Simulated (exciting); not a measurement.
# Core excitons at the O K edge of LaGaO3, part 2 of 3

How far do the exchange and direct terms reshape the O K edge of LaGaO3?

exciting sodium; X-ray absorption, core-level Bethe-Salpeter equation, exchange and statically screened direct term, Tamm-Dancoff, all-electron LAPW+lo LDA.

So far: The starting structure; The self-consistent potential; A richer basis for the empty states.

### Step 4. Screening, kernels and BSE for O atom 5

The absorber has 2 Ga at 2.00 Å (bent, 158°, site symmetry 1).

File input.xml:

```
<input>
  <title>LaGaO3</title>
  <structure speciespath="." autormt="false" epslat="1.0e-5">
    <crystal>
      <basevect>5.2868719857 3.0523769641 8.4813927426</basevect>
      <basevect>-5.2868719857 3.0523769641 8.4813927426</basevect>
      <basevect>0.0000000000 -6.1047539283 8.4813927426</basevect>
    </crystal>
    <species speciesfile="La.xml" rmt="2.336">
      <atom coord="0.2482240000 0.2482240000 0.2482240000"/>
      <atom coord="0.7482240000 0.7482240000 0.7482240000"/>
    </species>
    <species speciesfile="Ga.xml" rmt="2.123">
      <atom coord="0.9963950000 0.9963950000 0.9963950000"/>
      <atom coord="0.4963950000 0.4963950000 0.4963950000"/>
    </species>
    <species speciesfile="O.xml" rmt="1.539">
      <atom coord="0.1756960000 0.7426040000 0.3151800000"/>
      <atom coord="0.7426040000 0.3151800000 0.1756960000"/>
      <atom coord="0.3151800000 0.1756960000 0.7426040000"/>
      <atom coord="0.2426040000 0.6756960000 0.8151800000"/>
      <atom coord="0.6756960000 0.8151800000 0.2426040000"/>
      <atom coord="0.8151800000 0.2426040000 0.6756960000"/>
    </species>
  </structure>
  <groundstate do="skip" xctype="LDA_PW" ngridk="3 3 3" rgkmax="6.5" gmaxvr="14" nempty="8" swidth="0.001" maxscl="100" epsengy="1e-5"/>
  <xs xstype="BSE" ngridk="2 2 2" ngridq="2 2 2" vkloff="0.097 0.273 0.493" rgkmax="6.5" nempty="69" gqmax="3" lmaxapwwf="5" lmaxemat="2" broad="0.01654" tevout="true">
    <energywindow intv="18.052 19.669" points="439"/>
    <screening screentype="full" nempty="98"/>
    <BSE xas="true" xasspecies="3" xasatom="1" xasedge="K" bsetype="singlet" nstlxas="1 65"/>
    <qpointset>
      <qpoint>0 0 0</qpoint>
    </qpointset>
    <plan>
      <doonly task="xsgeneigvec"/>
      <doonly task="writepmatxs"/>
      <doonly task="scrgeneigvec"/>
      <doonly task="scrwritepmat"/>
      <doonly task="screen"/>
      <doonly task="scrcoulint"/>
      <doonly task="exccoulint"/>
    </plan>
  </xs>
</input>
```

File input.xml for the last start (plan only):

```
  <plan>
    <doonly task="bse"/>
  </plan>
```

The run is started by

```
$ OMP_NUM_THREADS=1 mpirun -n 2 exciting
$ OMP_NUM_THREADS=2 exciting
```

Numbers of over 12 decimals in the logs are rounded to 6 here.

Output:

```text
| EXCITING SODIUM started for task xsgeneigvec ( 301)                          =
One-shot GS runs for BSE calculations
One-shot GS runs for k+qmt/2 grids
Info(xsgeneigvec): Generating eigenvectors for Q-point      1
Info(xsgeneigvec): Generation of eigenvectors finished
| EXCITING SODIUM started for task writepmatxs ( 320)                          =
Info(writepmatxs): Momentum matrix elements finished
| EXCITING SODIUM started for task scrgeneigvec ( 401)                         =
One-shot GS runs for BSE calculations
One-shot GS runs for k+qmt/2 grids
Info(xsgeneigvec): Generating eigenvectors for Q-point      1
Using screening GS parameters.
Info(xsgeneigvec): Generation of eigenvectors finished
| EXCITING SODIUM started for task scrwritepmat ( 420)                         =
Info(writepmatxs): Momentum matrix elements finished
Info(scrwritepmat): Momentum matrix elements for screening finished
| EXCITING SODIUM started for task screen ( 430)                               =
Info(screenlauncher): Calculating screening for unshifted q-grid.
Info(screenlauncher): Number of q points:       4
Info(screenlauncher): lowest (partially)  unoccupied state:     43
Info(screenlauncher): highest (partially) occupied state  :     42
Info(screenlauncher): number of occupied states considered:   42
Info(screenlauncher): number of unoccupied states considered:   99
Info(screenlauncher): Starting loop over q-points
Info(screenlauncher): Screening for unshifted q-grid finished
Info(screenlauncher): Screening finished
| EXCITING SODIUM started for task scrcoulint ( 440)                           =
Info(scrcoulintlauncher): Setting up screened Coulomb interaction matrix W.
Info(scrcoulintlauncher): Using momentum transfer vectors from list :   1 to  1
Info(scrcoulintlauncher): Calculating screened Coulomb interaction matrix W
Info(scrcoulintlauncher): Momentum transfer list index: iqmt=  1
Info(scrcoulintlauncher): Momentum transfer: vqmtl=   0.000   0.000   0.000
Info(scrcoulintlauncher): Calculating RR block of W
Info(scrcoulint): Inspecting occupations...
Info(setranges_modxs): Number of non-reduced k-points:        8
Info(setranges_modxs): Number of states considered:      112
Info(setranges_modxs): Number of (partially) occupied states:        2
Info(setranges_modxs): Highest (partially) occupied states:       42
Info(setranges_modxs): Number of (partially) unoccupied states:       70
Info(setranges_modxs): Lowest (partially) unoccupied states:       43
Info(scrcoulint): Selecting transitions...
Info(select_transitions): Inspecting transitions in the  band interval:
  lowest occupied state:   1
  highest occupied state:   2
  lowest unoccupied state:  43
  highest unoccupied state: 107
  Opening gap with a scissor of:      0.000/H      0.000/eV
Info(select_transitions): Number of participating transitions:    1040
Info(scrcoulint): Size of file SCCLI will be about     0.009066 GB
Info(scrcoulint): Using q-grid
Info(scrcoulint): Number of reduced q-points:      4
Info(scrcoulint): Number of non-reduced q-points:      8
Info(scrcoulint): Calculating W(G1,G2,qr) fourier coefficients
Info(scrcoulint): Calculating W matrix elements
Info(scrcoulintlauncher): Screened coulomb interaction finished for iqmt=   1
| EXCITING SODIUM started for task exccoulint ( 441)                           =
Info(exccoulintlauncher): Setting up exchange interaction matrix V.
Info(exccoulintlauncher): Using momentum transfer vectors from list :   1 to  1
Info(exccoulintlauncher):Calculating exchange interaction matrix V
Info(exccoulintlauncher): Momentum transfer list index: iqmt=  1
Info(exccoulintlauncher): Momentum transfer: vqmtl=   0.000   0.000   0.000
Info(exccoulintlauncher): Calculating RR block of V
Info(exccoulint): Inspecting occupations...
Info(setranges_modxs): Number of non-reduced k-points:        8
Info(setranges_modxs): Number of states considered:      112
Info(setranges_modxs): Number of (partially) occupied states:        2
Info(setranges_modxs): Highest (partially) occupied states:       42
Info(setranges_modxs): Number of (partially) unoccupied states:       70
Info(setranges_modxs): Lowest (partially) unoccupied states:       43
Info(exccoulint): Selecting transitions...
Info(select_transitions): Inspecting transitions in the  band interval:
  lowest occupied state:   1
  highest occupied state:   2
  lowest unoccupied state:  43
  highest unoccupied state: 107
  Opening gap with a scissor of:      0.000/H      0.000/eV
Info(select_transitions): Number of participating transitions:    1040
Info(exccoulint): Size of file EXCLI will be about     0.009066 GB
Info(exccoulint): Generating plane wave matrix elements for momentum transfer iqmt=   1
  Timing (in seconds)	   :     320.108
Info(exccoulint): Generating V matrix elements
Info(exccoulint): Zeroing Coulomb potential at G+qmt index:  1
Info(exccoulintlauncher): Exchange interaction finished for iqmt=   1
| EXCITING SODIUM started for task bse ( 445)                                  =
Info(bselauncher): Init time:    1.584300
Info(bselauncher): Setting up and diagonalizing BSE Hamiltonian.
Info(bselauncher): Using momentum transfer vectors from list :   1 to  1
Info(bselauncher): Distributing qmt-points over   1 processes.
Info(bselauncher): BSE type: singlet
Info(bselauncher): Momentum transfer list index: iqmt=  1
Info(bselauncher): Momentum transfer: vqmtl=   0.000   0.000   0.000
Info(bse): Inspecting occupations...
Info(setranges_modxs): Number of non-reduced k-points:        8
Info(setranges_modxs): Number of states considered:      112
Info(setranges_modxs): Number of (partially) occupied states:        2
Info(setranges_modxs): Highest (partially) occupied states:       42
Info(setranges_modxs): Number of (partially) unoccupied states:       70
Info(setranges_modxs): Lowest (partially) unoccupied states:       43
Info(select_transitions): Inspecting transitions in the  band interval:
  lowest occupied state:   1
  highest occupied state:   2
  lowest unoccupied state:  43
  highest unoccupied state: 107
  Opening gap with a scissor of:      0.000/H      0.000/eV
Info(select_transitions): Number of participating transitions:    1040
Info(bse): Selecting transitions...
Info(bse):bsegap (eV):   503.869082
Info(bse): Assembling BSE matrix
  RR/RA blocks of global BSE-Hamiltonian:
  Size of the Hamiltonian:    1040
  Number of k-points:       8
  Distributing matrix to   1 processes
  Local matrix shape   1040 x  1040
Info(bse): max local RAM needed for BSE matrices ~     0.016117 GB
Info(setup_bse_block): Setting up RR part of hamiltonian
Info(setup_bse_block): Singlet spin state
Info(bse): Diagonalizing RR Hamiltonian (TDA)
Info(bse): Invoking Lapack routine ZHEEVR
      1040 eigen solutions found in the interval:
         i1=       1 i2=    1040
Info(bse): Writing excition energies and oscillator strengths to text file.
Info(makespectrum_dist): Making spectrum using formula for coupling with time reversed AR basis.
Info(makespectrum_dist): Using formalism for vanishing momentum transfer.
Info(writederived): Writing quantities derived from the macroscopic dielectric function.
Info(bselauncher): Spectrum finished for iqmt=  1
Info(bselauncher): All done for BSE type singlet
```

Run time: 9.7 min. Hardware: 2 MPI ranks of Arm Neoverse V2, shared host.

Wall time by task: xsgeneigvec 17 s, writepmatxs 7.7 s, scrgeneigvec 15 s, scrwritepmat 7.5 s, screen 96 s, scrcoulint 1.7 min, exccoulint 5.5 min, bse 2.7 s.

The O K spectrum of O atom 5 (energy from the Kohn–Sham onset, core level to the lowest empty state found on the meshes used, 503.22 eV; the ground-state mesh sets it, and the shifted mesh has its lowest transition 0.65 eV above it; Im ε scaled to the maximum of the singlet run; cut below the end of the band set):

```csv
E (eV),isotropic,ε ⊥ c,ε ∥ c
-4.0,0.02,0.02,0.02
-3.0,0.03,0.03,0.03
-2.0,0.05,0.05,0.06
-1.0,0.12,0.12,0.13
0.0,0.50,0.48,0.54
1.0,0.87,0.86,0.88
2.0,0.96,0.97,0.95
3.0,0.78,0.78,0.77
4.0,0.47,0.46,0.49
5.0,0.25,0.26,0.23
6.0,0.36,0.38,0.32
7.0,0.46,0.46,0.47
8.0,0.48,0.50,0.45
9.0,0.30,0.30,0.31
10.0,0.30,0.30,0.29
11.0,0.27,0.26,0.29
12.0,0.26,0.27,0.26
13.0,0.15,0.16,0.12
14.0,0.10,0.10,0.09
15.0,0.08,0.08,0.07
16.0,0.11,0.12,0.10
17.0,0.12,0.10,0.15
18.0,0.12,0.10,0.17
19.0,0.10,0.08,0.12
20.0,0.12,0.09,0.17
21.0,0.13,0.10,0.18
22.0,0.12,0.10,0.16
```

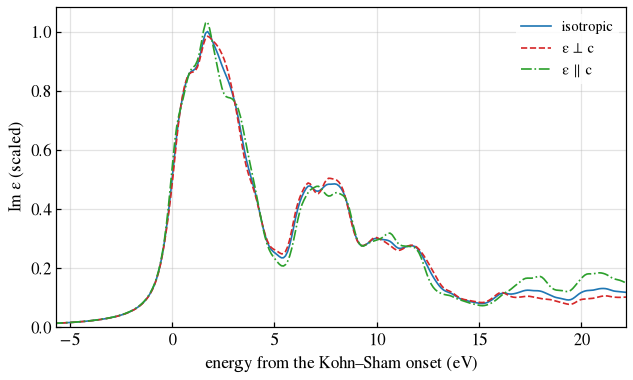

The O K edge of O atom 5.

Maxima (height): 1.7 eV (1.00), 6.7 eV (0.48), 7.9 eV (0.48) and 10.0 eV (0.30).

The Hamiltonian has 1040 rows. The lowest groups of eigenvalues and the brightest ones, on the scale above (the program counts from the shifted mesh's onset, 0.65 eV higher). Core spinors bring spin-forbidden partners, so dark means forbidden by spin or by symmetry, and the shifted mesh splits states that symmetry would keep together:

```csv
energy (eV),states within 10 meV,relative strength
-0.199,2,0.37
0.153,2,0.71
0.257,4,0.58
0.317,2,0.34
0.357,2,0.061
0.403,4,0.27
1.609,2,0.61
1.644,1,1.00
1.742,1,0.89
2.151,2,0.53
6.716,2,0.63
```

### Step 5. Independent particles

input.xml: that of step 4 with these lines changed.

```diff
@@ -29,3 +29,3 @@
     <screening screentype="full" nempty="98"/>
-    <BSE xas="true" xasspecies="3" xasatom="1" xasedge="K" bsetype="singlet" nstlxas="1 65"/>
+    <BSE xas="true" xasspecies="3" xasatom="1" xasedge="K" bsetype="IP" nstlxas="1 65"/>
     <qpointset>
@@ -34,9 +34,3 @@
     <plan>
-      <doonly task="xsgeneigvec"/>
-      <doonly task="writepmatxs"/>
-      <doonly task="scrgeneigvec"/>
-      <doonly task="scrwritepmat"/>
-      <doonly task="screen"/>
-      <doonly task="scrcoulint"/>
-      <doonly task="exccoulint"/>
+      <doonly task="bse"/>
     </plan>
```

The run is started by

```
$ OMP_NUM_THREADS=2 exciting
```

Output:

```text
| EXCITING SODIUM started for task bse ( 445)                                  =
Info(bselauncher): Init time:    1.578515
Info(bselauncher): Setting up and diagonalizing BSE Hamiltonian.
Info(bselauncher): Using momentum transfer vectors from list :   1 to  1
Info(bselauncher): Distributing qmt-points over   1 processes.
Info(bselauncher): BSE type: IP
Info(bselauncher): Momentum transfer list index: iqmt=  1
Info(bselauncher): Momentum transfer: vqmtl=   0.000   0.000   0.000
Info(bse): Inspecting occupations...
Info(setranges_modxs): Number of non-reduced k-points:        8
[...]
highest unoccupied state: 107
  Opening gap with a scissor of:      0.000/H      0.000/eV
Info(select_transitions): Number of participating transitions:    1040
Info(bse): Selecting transitions...
Info(bse):bsegap (eV):   503.869082
Info(bse): IP requested, nothing much to do
Info(bse): Writing excition energies and oscillator strengths to text file.
Info(makespectrum_dist): Making spectrum using formula for coupling with time reversed AR basis.
Info(makespectrum_dist): Using formalism for vanishing momentum transfer.
Info(writederived): Writing quantities derived from the macroscopic dielectric function.
Info(bselauncher): Spectrum finished for iqmt=  1
Info(bselauncher): All done for BSE type IP
```

The job ended after 3 s (2 threads).

Maxima (height): 4.7 eV (0.78), 9.5 eV (0.62), 10.9 eV (0.54), 13.0 eV (0.44) and 18.2 eV (0.16). The spectrum differs from the singlet run by 69 % r.m.s. Moving the earlier curve by +2.3 eV leaves 32 %. The highest maximum lies at 4.7 eV (0.78), against 1.7 eV (1.00).

### Step 6. Exchange alone

input.xml: that of step 5 with these lines changed.

```diff
@@ -29,3 +29,3 @@
     <screening screentype="full" nempty="98"/>
-    <BSE xas="true" xasspecies="3" xasatom="1" xasedge="K" bsetype="IP" nstlxas="1 65"/>
+    <BSE xas="true" xasspecies="3" xasatom="1" xasedge="K" bsetype="RPA" nstlxas="1 65"/>
     <qpointset>
```

The run is started by

```
$ OMP_NUM_THREADS=2 exciting
```

Output:

```text
| EXCITING SODIUM started for task bse ( 445)                                  =
Info(bselauncher): Init time:    1.579543
Info(bselauncher): Setting up and diagonalizing BSE Hamiltonian.
Info(bselauncher): Using momentum transfer vectors from list :   1 to  1
Info(bselauncher): Distributing qmt-points over   1 processes.
Info(bselauncher): BSE type: RPA
Info(bselauncher): Momentum transfer list index: iqmt=  1
Info(bselauncher): Momentum transfer: vqmtl=   0.000   0.000   0.000
Info(bse): Inspecting occupations...
Info(setranges_modxs): Number of non-reduced k-points:        8
[...]
Info(setup_bse_block): Setting up RR part of hamiltonian
Info(setup_bse_block): Using RPA approximation
Info(bse): Diagonalizing RR Hamiltonian (TDA)
Info(bse): Invoking Lapack routine ZHEEVR
      1040 eigen solutions found in the interval:
         i1=       1 i2=    1040
Info(bse): Writing excition energies and oscillator strengths to text file.
Info(makespectrum_dist): Making spectrum using formula for coupling with time reversed AR basis.
Info(makespectrum_dist): Using formalism for vanishing momentum transfer.
Info(writederived): Writing quantities derived from the macroscopic dielectric function.
Info(bselauncher): Spectrum finished for iqmt=  1
Info(bselauncher): All done for BSE type RPA
```

The job ended after 4.5 s (2 threads).

Maxima (height): 4.8 eV (0.77), 9.5 eV (0.62), 11.0 eV (0.56), 13.0 eV (0.45) and 18.2 eV (0.17). The spectrum differs from the independent-particle run by 3 % r.m.s.

### Step 7. Direct term alone

input.xml: that of step 6 with these lines changed.

```diff
@@ -29,3 +29,3 @@
     <screening screentype="full" nempty="98"/>
-    <BSE xas="true" xasspecies="3" xasatom="1" xasedge="K" bsetype="RPA" nstlxas="1 65"/>
+    <BSE xas="true" xasspecies="3" xasatom="1" xasedge="K" bsetype="triplet" nstlxas="1 65"/>
     <qpointset>
```

The run is started by

```
$ OMP_NUM_THREADS=2 exciting
```

Output:

```text
| EXCITING SODIUM started for task bse ( 445)                                  =
Info(bselauncher): Init time:    1.579939
Info(bselauncher): Setting up and diagonalizing BSE Hamiltonian.
Info(bselauncher): Using momentum transfer vectors from list :   1 to  1
Info(bselauncher): Distributing qmt-points over   1 processes.
Info(bselauncher): BSE type: triplet
Info(bselauncher): Momentum transfer list index: iqmt=  1
Info(bselauncher): Momentum transfer: vqmtl=   0.000   0.000   0.000
Info(bse): Inspecting occupations...
[...]
Info(setup_bse_block): Setting up RR part of hamiltonian
Info(setup_bse_block): Triplet spin state
Info(bse): Diagonalizing RR Hamiltonian (TDA)
Info(bse): Invoking Lapack routine ZHEEVR
      1040 eigen solutions found in the interval:
         i1=       1 i2=    1040
Info(bse): Writing excition energies and oscillator strengths to text file.
Info(makespectrum_dist): Making spectrum using formula for coupling with time reversed AR basis.
Info(makespectrum_dist): Using formalism for vanishing momentum transfer.
Info(writederived): Writing quantities derived from the macroscopic dielectric function.
Info(bselauncher): Spectrum finished for iqmt=  1
Info(bselauncher): All done for BSE type triplet
```

It took 4.5 s on 2 threads.

Maxima (height): 1.6 eV (1.01), 6.6 eV (0.48), 7.6 eV (0.47) and 10.0 eV (0.29). Against the singlet run the r.m.s. difference is 4 %.

### Step 8. A changed run

In this try the input is made faulty on purpose, to show what that does.

input.xml: that of step 7 with these lines changed.

```diff
@@ -28,4 +28,4 @@
     <energywindow intv="18.052 19.669" points="439"/>
-    <screening screentype="full" nempty="98"/>
-    <BSE xas="true" xasspecies="3" xasatom="1" xasedge="K" bsetype="triplet" nstlxas="1 65"/>
+    <screening screentype="full" nempty="8"/>
+    <BSE xas="true" xasspecies="3" xasatom="1" xasedge="K" bsetype="singlet" nstlxas="1 65"/>
     <qpointset>
@@ -34,3 +34,6 @@
     <plan>
-      <doonly task="bse"/>
+      <doonly task="scrgeneigvec"/>
+      <doonly task="scrwritepmat"/>
+      <doonly task="screen"/>
+      <doonly task="scrcoulint"/>
     </plan>
```

File input.xml for the last start (plan only):

```
  <plan>
    <doonly task="bse"/>
  </plan>
```

The run is started by

```
$ OMP_NUM_THREADS=1 mpirun -n 2 exciting
$ OMP_NUM_THREADS=2 exciting
```

Output:

```text
| EXCITING SODIUM started for task scrgeneigvec ( 401)                         =
One-shot GS runs for BSE calculations
One-shot GS runs for k+qmt/2 grids
Info(xsgeneigvec): Generating eigenvectors for Q-point      1
Using screening GS parameters.
Info(xsgeneigvec): Generation of eigenvectors finished
| EXCITING SODIUM started for task scrwritepmat ( 420)                         =
Info(writepmatxs): Momentum matrix elements finished
Info(scrwritepmat): Momentum matrix elements for screening finished
| EXCITING SODIUM started for task screen ( 430)                               =
[...]
Info(setup_bse_block): Setting up RR part of hamiltonian
Info(setup_bse_block): Singlet spin state
Info(bse): Diagonalizing RR Hamiltonian (TDA)
Info(bse): Invoking Lapack routine ZHEEVR
      1040 eigen solutions found in the interval:
         i1=       1 i2=    1040
Info(bse): Writing excition energies and oscillator strengths to text file.
Info(makespectrum_dist): Making spectrum using formula for coupling with time reversed AR basis.
Info(makespectrum_dist): Using formalism for vanishing momentum transfer.
Info(writederived): Writing quantities derived from the macroscopic dielectric function.
Info(bselauncher): Spectrum finished for iqmt=  1
Info(bselauncher): All done for BSE type singlet
```

Wall time 2.6 min (2 MPI ranks).

The input has a fault: far too few empty states in the screening. The spectrum differs from the singlet run by 157 % r.m.s. Moving the earlier curve by -5.4 eV leaves 72 %. The highest maximum lies at -3.4 eV (2.18), against 1.7 eV (1.00). The first bright state moves from -0.20 to -4.27 eV. Too few states underscreen, so the attraction is too strong.

```csv
E (eV),first run,this run
-8.0,0.01,0.05
-7.0,0.01,0.08
-6.0,0.01,0.17
-5.0,0.02,0.61
-4.0,0.02,1.90
-3.0,0.03,1.45
-2.0,0.05,0.77
-1.0,0.12,0.29
0.0,0.50,0.24
1.0,0.87,0.17
2.0,0.96,0.14
3.0,0.78,0.13
4.0,0.47,0.14
5.0,0.25,0.25
6.0,0.36,0.14
7.0,0.46,0.12
8.0,0.48,0.09
9.0,0.30,0.12
10.0,0.30,0.10
11.0,0.27,0.07
12.0,0.26,0.05
13.0,0.15,0.04
14.0,0.10,0.04
15.0,0.08,0.07
16.0,0.11,0.07
17.0,0.12,0.07
18.0,0.12,0.06
19.0,0.10,0.06
20.0,0.12,0.06
21.0,0.13,0.06
22.0,0.12,0.07
```

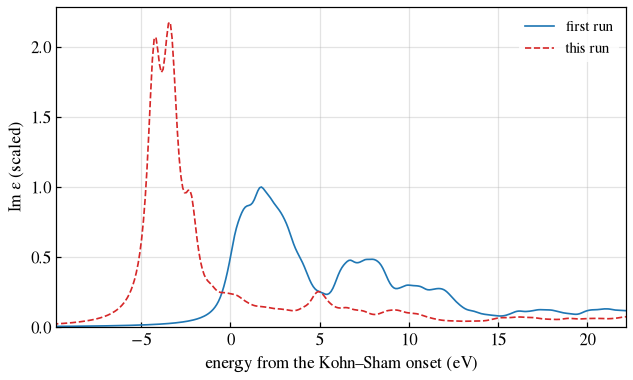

This run beside the first singlet run.

(Part 2 of 3 ends here.)

[Banner, clock and machine lines of the logs are left out without a mark of their own.]

[Logs are printed without paths, hosts, clocks, repeated set-up lines and the standing remarks that a program may print on its own settings, such as how far it seeks lower states.]

[Hosts, paths, dates, database ids (printed as entryN), source tags and the programs' standing remarks are cut or masked in the printed files.]
